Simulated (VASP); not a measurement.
# Which axis? Three views of MnSe

MnSe (space group R3̄m, No. 166), with a = 3.659 Å and c = 9.015 Å. The picture shows the structure after relaxing cell and atoms with LDA in VASP.

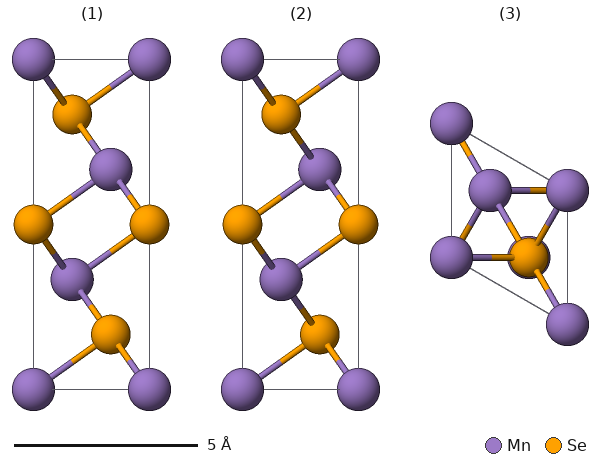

**Which panel looks down c?** Panel (3). Down c the outline of a hexagonal cell is a rhombus with angles of 60° and 120°, 3.66 Å on a side. The other two show rectangles of 3.17 by 9.02 Å, since a and b make an angle of 120° and so one of them is seen foreshortened.

Atoms that lie behind one another merge in such a view: the 16 balls drawn show at 10 places down a, 10 places down b and 6 places down c.

Measured cost: 2.3 min on 4 MPI ranks of AMD EPYC 7R43 (Zen 3), shared host (VASP, cell relaxation, LDA, spin-polarised, MnSe, 4 atoms, k-mesh 8×8×8, cutoff 450 eV).
